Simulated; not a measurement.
# LiHO: complex band structure

How good a tunnel barrier is LiHO, and along which direction does it leak most?

Main program and level: unnamed code; PBE DFT, plane waves, PAW files, in the first sound run; inputs show where later runs differ.

## Step 1: The starting structure

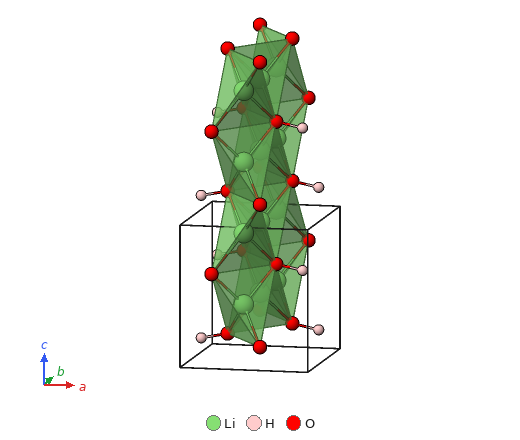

The cell as given, slightly off an axis (lithium green, hydrogen pink, oxygen red). 1×1×2 cells are drawn. This picture shows the conventional cell, with its axes. Some periodic images of atoms are drawn too.

## Step 2: Band edges

The energy window and the wavevectors of the next steps follow from the band edges, so these are searched first, off the mesh as well.

input.yaml reads:

```yaml
crystal:
  lattice:
    - [4.556129, 0.0, 0.0]
    - [0.0, 2.522808, 2.513497]
    - [0.0, -2.522808, 2.513497]
  atoms:
    - { symbol: Li, position: [0.5, 0.460073, 0.460073] }
    - { symbol: Li, position: [0.5, 0.960073, 0.960073] }
    - { symbol: H, position: [0.103061, 0.420442, 0.920442] }
    - { symbol: H, position: [0.896939, 0.920442, 0.420442] }
    - { symbol: O, position: [0.310161, 0.458342, 0.958342] }
    - { symbol: O, position: [0.689839, 0.958342, 0.458342] }
kpoints:
  mp_grid: { grid: [5, 6, 6] }
  band_path: { path: [VBM, CBM], npoints: 30 }
scf:
  occupations: { method: fixed }
hamiltonian:
  xc: pbe
output:
  eigenvalues: true
```

Launch:

```console
$ dft run input.yaml --threads 2 --pin off --max-ram 4096MiB --backend cpu --events-out ev --progress --plain --runs-dir out
```

Numbers of over 12 decimals in the logs are rounded to 6 here.

The log of the run:

```text
Engine: dft, aarch64-unknown-linux-gnu
Pseudopotentials: kind: paw
Pseudopotential: Li, paw, valence charge 3, recommended cutoff 420 eV (normal), Li.paw
Pseudopotential: H, paw, valence charge 1, recommended cutoff 420 eV (normal), H.paw
Pseudopotential: O, paw, valence charge 6, recommended cutoff 420 eV (normal), O.paw
Functional definition: PBE
  parameter kappa = 0.804
  parameter beta = 0.066725
  exchange = pbe_x(kappa = kappa, mu = beta*pi^2/3)
  correlation = pbe_c(beta = beta)
Crystal: 6 atoms, lattice volume = 57.781 Å³
Basis set: ecut = 420 eV, 1155 PW (Γ)
Bands: 16, of which v1, the nominal top of the filled ones, is band 10 counted from 1 (9 counted from 0)
Symmetry: 4 space group operations
Space group: Aem2 (ITA 39), of the structure as read, at distance tolerance 3.9e-5 Å
k-points: 39 of 180 (time reversal used)
Non-local potential: Li, projectors of the file, l = 0: 3, l = 1: 2, l = 2: 1
Non-local potential: H, projectors of the file, l = 0: 2, l = 1: 1
Non-local potential: O, projectors of the file, l = 0: 2, l = 1: 2, l = 2: 1
PAW form: soft (Blöchl's): semilocal exchange-correlation on the pseudo side does not see the compensation charge
PAW one-centre angular grid: Li, 110 points (default); XC on 64 Gauss nodes
PAW one-centre angular grid: H, 110 points (default); XC on 64 Gauss nodes
PAW one-centre angular grid: O, 110 points (default); XC on 64 Gauss nodes
Initial density: superposition of atomic densities (neutral atoms: chi_scale 0, normalization atom), corrected by the library's trained network
Initial wavefunctions: pseudopotential atomic-orbital guess
Functional: x = pbe(κ = 0.804, μ = 0.219515), c = pbe(β = 0.066725)
SCF iter   1: F=—  HF=-1580.368274 eV  |F-HF|=—  |Δ(HF+E_count)|=         —  Δρ=1.18e-3  dr2=4.08e-4  ethr=1.77e-3  ⟨swp⟩=4.0  Hψ=2703  notcnv=0  defer=145
preconditioner: auto → none  [insulator: Δε(μ)=4.083 eV  Ē_g=16.218 eV  n_scr=14 (ndim 8)  ℏωp=19.5 eV  f_vac=0.101  ε∞_Penn≈2.5]
SCF iter   2: F=—  HF=-1580.367849 eV  |F-HF|=—  |Δ(HF+E_count)|=   4.25e-4  Δρ=6.68e-4  dr2=9.51e-5  ethr=2.04e-6  ⟨swp⟩=2.2  Hψ=1264  notcnv=0  defer=156
SCF iter   3: F=—  HF=-1580.367783 eV  |F-HF|=—  |Δ(HF+E_count)|=   6.56e-5  Δρ=3.09e-4  dr2=3.05e-5  ethr=4.75e-7  ⟨swp⟩=2.0  Hψ=877  notcnv=0  defer=156
SCF iter   4: F=—  HF=-1580.367706 eV  |F-HF|=—  |Δ(HF+E_count)|=   7.72e-5  Δρ=3.73e-5  dr2=2.71e-7  ethr=1.52e-7  ⟨swp⟩=2.0  Hψ=946  notcnv=0  defer=156
iter 5 did not close the SCF: its close was put off for the readings that it lacked (scf_convergence_deferred on its scf_iter line)
SCF iter   5: F=-1580.367707 eV  HF=-1580.367707 eV  |F-HF|=2.88e-8  |Δ(HF+E_count)|=   6.34e-7  Δρ=1.08e-5  dr2=1.77e-8  ethr=1.35e-9  ⟨swp⟩=2.1  Hψ=811  notcnv=0  defer=156
SCF iter   6: F=-1580.367707 eV  HF=-1580.367707 eV  |F-HF|=2.66e-10  |Δ(HF+E_count)|=   2.55e-8  Δρ=1.00e-6  dr2=2.29e-10  ethr=8.84e-11  ⟨swp⟩=6.3  Hψ=2947  notcnv=0
SCF 1 converged in 6 iterations: F = -1580.367707 eV  dr2 = 2.29e-10
  greatest PAW one-centre occupation: 1.000 electrons in one spin orbital (limit 2), on the Li atom at site 1 (counted from 0), in its partial waves of l = 0
NSCF: frozen V_eff on 52 k-points
NSCF: frozen V_eff on 52 k-points
[...]
SCF converged after 6 iterations
Free energy (F): -1580.367707 eV
Harris-Foulkes:  -1580.367707 eV  (|F-HF|=2.66e-10)
Internal energy: -1580.367707 eV  (E = F + TS)
E sigma→0 (E₀):  -1580.367707 eV
Fermi energy:    -0.353704 eV
--- Per-component energies (eV) ---
  E_band       = -267.044304
  E_kinetic    = 425.742576
  E_local      = -1315.731068  (includes V_loc(G=0)·N_el)
  E_nonlocal   = 33.746429
  E_hartree    = 464.616409
  E_xc         = -188.347378
  E_vxc        = -240.743479  (∫ρ·V_xc dr)
  E_paw        = -360.318142  (= ΣΔE_a)
  E_vpaw       = -99.293743  (= ΣTr[D̂ρ^β])
  E_aug_tail   = 0.002518  (compensation charges beyond the density's cutoff)
  E_ewald      = -640.079051
  E_smearing   = -0.000000  (= −TS)
  E_closure    = 0.000000  (closes the sum)
  Σ components = -1580.367707   (vs F -1580.367707, Δ=0.00e0)
--- Band table (eV; the first three rows and the last of 39) ---
  k-point 0: bands = [... 6 lower, -1.6361, -1.5790, -0.3746, -0.3537, 3.7290, 6.5252, 12.7577, 13.3011, ... 2 higher]
  k-point 1: bands = [... 6 lower, -1.6700, -1.4902, -0.6610, -0.4237, 4.1863, 6.9074, 11.4618, 13.3045, ... 2 higher]
  k-point 2: bands = [... 6 lower, -1.7121, -1.2411, -1.2102, -0.6117, 5.2820, 7.4961, 10.0376, 12.3170, ... 2 higher]
  k-point 38: bands = [... 6 lower, -1.5566, -1.5389, -1.1484, -1.1443, 8.1722, 8.2182, 9.4504, 9.6591, ... 2 higher]
```

Elapsed: 12 s, on 2 threads of Arm Neoverse N1, shared host; peak memory 0.31 GiB.

In the SCF lines HF is the Harris–Foulkes energy and dr2 the Hartree energy of the density residual, in eV; the loop may stop once dr2 is under the threshold and the program's other checks hold. Hψ counts applications of the Hamiltonian.

Numbers from this step:

| Quantity | Value |
| --- | --- |
| free energy | -1580.3677 eV |
| Fermi energy | -0.3537 eV |
| gap on the k-mesh | 4.083 eV |
| gap on path | 4.083 eV, by band count; negative where bands overlap |
| direct gap on path | 4.083 eV |
| edge places on path | 0, 0 1/A along the path |

Levels at VBM (eV): -4.77, -3.69, -1.28, -1.23, -0.02, 0.00, 4.08, 6.88.

The searched edges give 4.08 eV, as on the mesh.

## Step 3: Complex bands, plane (100), k-mesh 6×6×5

This step: PBE DFT, plane waves, PAW files; complex bands by layer matching along the plane's normal.

The same crystal is laid in a cell whose first two vectors span the (100) plane (indices of the standard conventional cell, whose axes can be ordered otherwise than in the bulk input). At fixed energy and wavevector in the plane the solver finds all kz, real and complex. A few wavevectors are listed, (0, 0) and (0.5, 0) in units of the plane's reciprocal vectors; the slowest state needn't be among them.

input.yaml reads:

```yaml
crystal:
  lattice:
    - [3.5612115037, 0.0, 0.0]
    - [-0.01316772, 3.5611871595, 0.0]
    - [0.0, 0.0, 4.556129]
  atoms:
    - { symbol: Li, position: [0.539927, 0.539927, 0.5] }
    - { symbol: Li, position: [0.039927, 0.039927, 0.5] }
    - { symbol: H, position: [0.579558, 0.079558, 0.103061] }
    - { symbol: H, position: [0.079558, 0.579558, 0.896939] }
    - { symbol: O, position: [0.541658, 0.041658, 0.310161] }
    - { symbol: O, position: [0.041658, 0.541658, 0.689839] }
kpoints:
  mp_grid: { grid: [6, 6, 5] }
scf:
  occupations: { method: fixed }
hamiltonian:
  xc: pbe
output:
  eigenvalues: true
  transmission:
    leads: [[0, 0]]
    kpoints: [[0.0, 0.0], [0.5, 0.0]]
    e_range: [-1.0, 5.08]
    de: 0.12
```

The log of the run:

```text
[...]
Crystal: 6 atoms, lattice volume = 57.781 Å³
Basis set: ecut = 420 eV, 1155 PW (Γ)
Bands: 16, of which v1, the nominal top of the filled ones, is band 10 counted from 1 (9 counted from 0)
Symmetry: 4 space group operations
[...]
k-points: 39 of 180 (time reversal used)
[...]
SCF iter   1: F=—  HF=-1580.368452 eV  |F-HF|=—  |Δ(HF+E_count)|=         —  Δρ=1.18e-3  dr2=4.01e-4  ethr=1.77e-3  ⟨swp⟩=4.0  Hψ=2706  notcnv=0  defer=144
[...]
SCF iter   6: F=-1580.367710 eV  HF=-1580.367710 eV  |F-HF|=2.49e-10  |Δ(HF+E_count)|=   2.06e-8  Δρ=1.04e-6  dr2=3.05e-10  ethr=7.75e-11  ⟨swp⟩=6.4  Hψ=3000  notcnv=0
SCF 1 converged in 6 iterations: F = -1580.367710 eV  dr2 = 3.05e-10
[...]
transmission: 6 of 12 steps passed
transmission: 12 of 12 steps passed
SCF converged after 6 iterations
Free energy (F): -1580.367710 eV
[...]
Internal energy: -1580.367710 eV  (E = F + TS)
E sigma→0 (E₀):  -1580.367710 eV
Fermi energy:    -0.353710 eV
[...]
--- Band table (eV; the first three rows and the last of 39) ---
  k-point 0: bands = [... 6 lower, -1.6361, -1.5790, -0.3746, -0.3537, 3.7290, 6.5252, 12.7577, 13.3011, ... 2 higher]
  k-point 1: bands = [... 6 lower, -1.5881, -1.5573, -0.4243, -0.4069, 4.0891, 6.9524, 12.1236, 12.2965, ... 2 higher]
  k-point 2: bands = [... 6 lower, -1.5041, -1.4990, -0.5161, -0.5051, 4.7249, 7.9180, 10.8836, 11.8519, ... 2 higher]
  k-point 38: bands = [... 6 lower, -1.5566, -1.5389, -1.1484, -1.1443, 8.1722, 8.2182, 9.4504, 9.6591, ... 2 higher]
--- Transmission ---
  basis      : 109 plane waves across, 6 finite elements along
  points     : 2, as listed
  energies   : 51 from -1.000000 to 5.000000 eV about the Fermi level, 0.120000 eV apart; the leads are filled to 2.041373 eV, and channels, transmission and decay are at 2.000000 eV
  crystal 0  : H2O2Li2, at the sites [0, 0], period 4.5561 Å: whole cells are its period
    offset         : up to 0.0000 Å between an atom of the period and one for which it stands
    channels       : 0.000000e0 a spin
    conductance    : none, the energies end too early or step too widely for 300 K: set another output.transmission.e_range or a lower de, or, where they end at an eighth of basis.ecutwfc, a higher one
    slowest decay  : 0.5138 /Å at (0.0000, 0.0000)
```

Elapsed: 10 s, on 2 threads; peak memory 0.34 GiB; 18 s of CPU time.

Numbers from this step:

| Property | Result |
| --- | --- |
| level to which the leads are filled | 2.041 eV from the Fermi level |
| decay constant at the filling level, zone centre | 0.5138 Å⁻¹ |
| decay constant at the filling level, slowest listed point | 0.5138 Å⁻¹ |

K parallel (0, 0); values up to 1.5 1/Å, a degenerate pair printed once or twice; energies at which all values exceed this have no row. Table of Im kz of the slowest decaying states by energy, zero at the highest filled level on the SCF mesh:

```tsv
energy (eV)	decay 1 (Å⁻¹)	decay 2 (Å⁻¹)	decay 3 (Å⁻¹)	decay 4 (Å⁻¹)
-1.000	0.314	0.359	0.527	0.909
-0.520	0.409	0.423	0.570	0.897
-0.040	0.572	0.883	-	-
0.440	0.606	0.627	0.866	-
1.040	0.576	0.826	0.855	0.860
1.520	0.548	0.814	0.966	0.985
2.000	0.514	0.788	1.07	1.09
2.480	0.469	0.758	1.16	1.20
2.960	0.409	0.725	1.34	1.35
3.440	0.324	0.688	1.34	1.35
4.040	0.0887	0.635	1.33	1.34
4.520	0.586	1.32	1.33	1.38
5.000	0.530	1.30	1.31	1.34
```

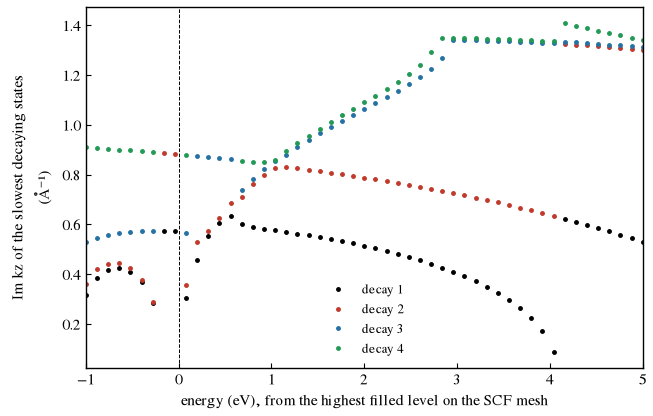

Im kz of the slowest decaying states, plotted against energy.

K parallel (0.5, 0); values up to 1.5 1/Å, a degenerate pair printed once or twice; energies at which all values exceed this have no row. Table of Im kz of the slowest decaying states by energy, zero at the highest filled level on the SCF mesh:

```tsv
energy (eV)	decay 1 (Å⁻¹)	decay 2 (Å⁻¹)	decay 3 (Å⁻¹)	decay 4 (Å⁻¹)
-1.000	0.996	-	-	-
-0.520	0.652	0.652	-	-
-0.040	0.611	0.611	1.00	1.42
0.440	0.732	1.11	1.34	-
1.040	0.839	0.839	1.17	1.24
1.520	0.903	1.16	1.20	-
2.000	0.949	1.08	1.21	-
2.480	0.979	1.01	1.01	1.22
2.960	0.947	0.947	0.993	1.22
3.440	0.888	0.995	1.22	-
4.040	0.815	0.984	1.20	-
4.520	0.756	0.965	1.19	-
5.000	0.693	0.693	0.939	1.18
```

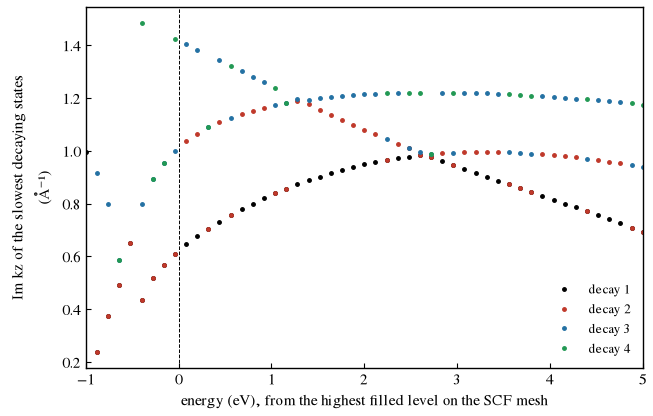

Im kz of the slowest decaying states against energy.

At the listed wavevectors the last open channel is at -0.04 eV and the next at +4.16 eV on the grid. At +2.00 eV, the grid energy nearest the filling level (the middle of the gap on the SCF mesh), the slowest state at the listed wavevectors decays with κ = 0.514 Å⁻¹, its amplitude falling by e over 1.9 Å. Through 1 nm of this crystal that state's transmission falls by exp(−2 × 0.514 Å⁻¹ × 10 Å) = 3.4e-5.

## Step 4: Decay over the two-dimensional zone, plane (100), k-mesh 6×6×5

The listed points could miss the slowest state, so one energy near mid-gap is solved on a mesh of 12×12.

Changes to input.yaml since step 3:

```diff
@@ -20,6 +20,2 @@
   eigenvalues: true
-  transmission:
-    leads: [[0, 0]]
-    kpoints: [[0.0, 0.0], [0.5, 0.0]]
-    e_range: [-1.0, 5.08]
-    de: 0.12
+  transmission: { leads: [[0, 0]], kmesh: [12, 12], e_range: [2.04, 2.05], de: 0.05 }
```

The log of the run:

```text
[...]
Crystal: 6 atoms, lattice volume = 57.781 Å³
Basis set: ecut = 420 eV, 1155 PW (Γ)
Bands: 16, of which v1, the nominal top of the filled ones, is band 10 counted from 1 (9 counted from 0)
Symmetry: 4 space group operations
[...]
k-points: 39 of 180 (time reversal used)
[...]
SCF iter   1: F=—  HF=-1580.368452 eV  |F-HF|=—  |Δ(HF+E_count)|=         —  Δρ=1.18e-3  dr2=4.01e-4  ethr=1.77e-3  ⟨swp⟩=4.0  Hψ=2706  notcnv=0  defer=144
[...]
SCF iter   6: F=-1580.367710 eV  HF=-1580.367710 eV  |F-HF|=2.49e-10  |Δ(HF+E_count)|=   2.06e-8  Δρ=1.04e-6  dr2=3.05e-10  ethr=7.75e-11  ⟨swp⟩=6.4  Hψ=3000  notcnv=0
SCF 1 converged in 6 iterations: F = -1580.367710 eV  dr2 = 3.05e-10
[...]
transmission: 48 of 258 steps passed
transmission: 72 of 258 steps passed
[...]
transmission: 258 of 258 steps passed
SCF converged after 6 iterations
Free energy (F): -1580.367710 eV
[...]
Internal energy: -1580.367710 eV  (E = F + TS)
E sigma→0 (E₀):  -1580.367710 eV
Fermi energy:    -0.353710 eV
[...]
--- Band table (eV; the first three rows and the last of 39) ---
  k-point 0: bands = [... 6 lower, -1.6361, -1.5790, -0.3746, -0.3537, 3.7290, 6.5252, 12.7577, 13.3011, ... 2 higher]
  k-point 1: bands = [... 6 lower, -1.5881, -1.5573, -0.4243, -0.4069, 4.0891, 6.9524, 12.1236, 12.2965, ... 2 higher]
  k-point 2: bands = [... 6 lower, -1.5041, -1.4990, -0.5161, -0.5051, 4.7249, 7.9180, 10.8836, 11.8519, ... 2 higher]
  k-point 38: bands = [... 6 lower, -1.5566, -1.5389, -1.1484, -1.1443, 8.1722, 8.2182, 9.4504, 9.6591, ... 2 higher]
--- Transmission ---
  basis      : 109 plane waves across, 6 finite elements along
  points     : 43, standing for a mesh of 12 x 12
  energies   : 1 from 2.040000 to 2.040000 eV about the Fermi level; the leads are filled to 2.041373 eV, and channels, transmission and decay are at 2.040000 eV
  crystal 0  : H2O2Li2, at the sites [0, 0], period 4.5561 Å: whole cells are its period
[...]
channels       : 0.000000e0 a spin
    conductance    : none, crystal 0 has no channel at the energies, or these end too early or step too widely for 300 K: set another output.transmission.e_range or a lower de, or, where they end at an eighth of basis.ecutwfc, a higher one
    slowest decay  : 0.5105 /Å at (0.0000, 0.0000)
```

The job ended after 19 s (2 threads; peak memory 0.34 GiB).

Numbers from this step:

| Property | Result |
| --- | --- |
| least decay constant on the mesh | 0.5105 Å⁻¹ |

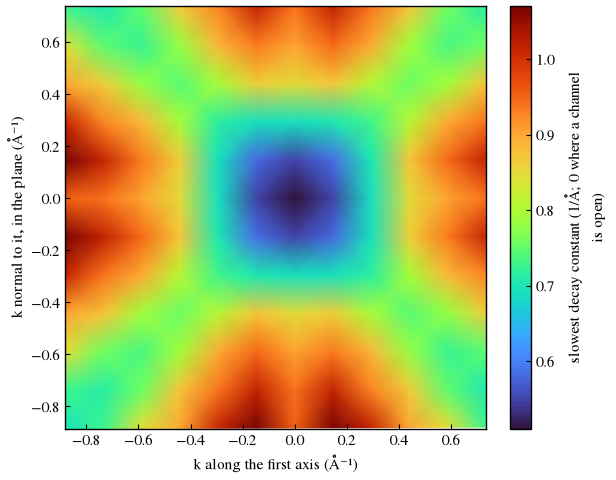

Slowest decay constant (1/Å; 0 where a channel is open) over k1 and k2. At 2.0400 eV from the Fermi level.

The least value on the mesh is 0.510 Å⁻¹ at +2.04 eV. At that energy the listed points give about 0.510 Å⁻¹ by interpolation, so the mesh holds no clearly slower state.

(Part 1 of 2 ends here.)

[Logs are printed without paths, hosts, clocks, repeated set-up lines and the standing remarks that a program may print on its own settings, such as how far it seeks lower states.]

[Hosts, paths, dates, database ids (printed as entryN), source tags and the programs' standing remarks are cut or masked in the printed files.]
